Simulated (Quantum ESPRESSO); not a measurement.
# Infrared lines of BP

BP (space group F4̄3m, No. 216), a = 4.487 Å. The modes were computed with LDA in Quantum ESPRESSO, at the computed lattice constants. Each line is drawn with a width of 6 cm⁻¹, chosen for the plot; the lines are those of transverse modes, and the longitudinal ones of polar modes lie higher.

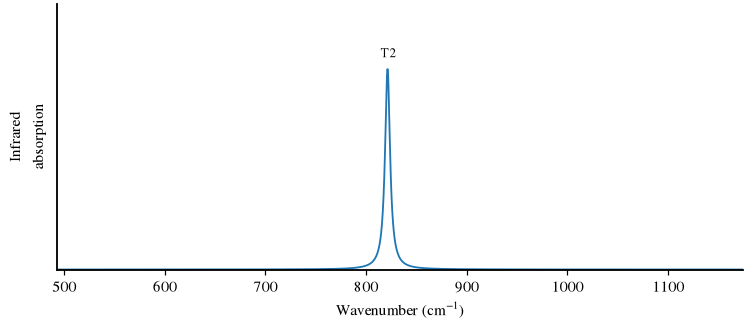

With two atoms in the primitive cell there are 3 optical modes. The two transverse ones lie at 821.4 cm⁻¹; the longitudinal one is lifted by its electric field.

Measured cost of this study's runs, whether or not they are used above (LDA, BP, 2 atoms, k-mesh 12×12×12, cutoff 76 Ry), on shared hosts:

| program | run | hardware | wall time |
| --- | --- | --- | --- |
| Quantum ESPRESSO's pw.x | SCF | 4 MPI ranks of Arm Neoverse N1 | 8.8 s |
| Quantum ESPRESSO's ph.x | phonons by linear response | 4 MPI ranks of Arm Neoverse N1 | 1.8 min |
| Quantum ESPRESSO's dynmat.x | zone-centre modes, IR and Raman | 1 thread of Arm Neoverse N1 | 0.48 s |

Each time is that of one step. Some steps read the files of earlier runs, which need not all be listed here.

[This study's Quantum ESPRESSO runs used version 7.5.]
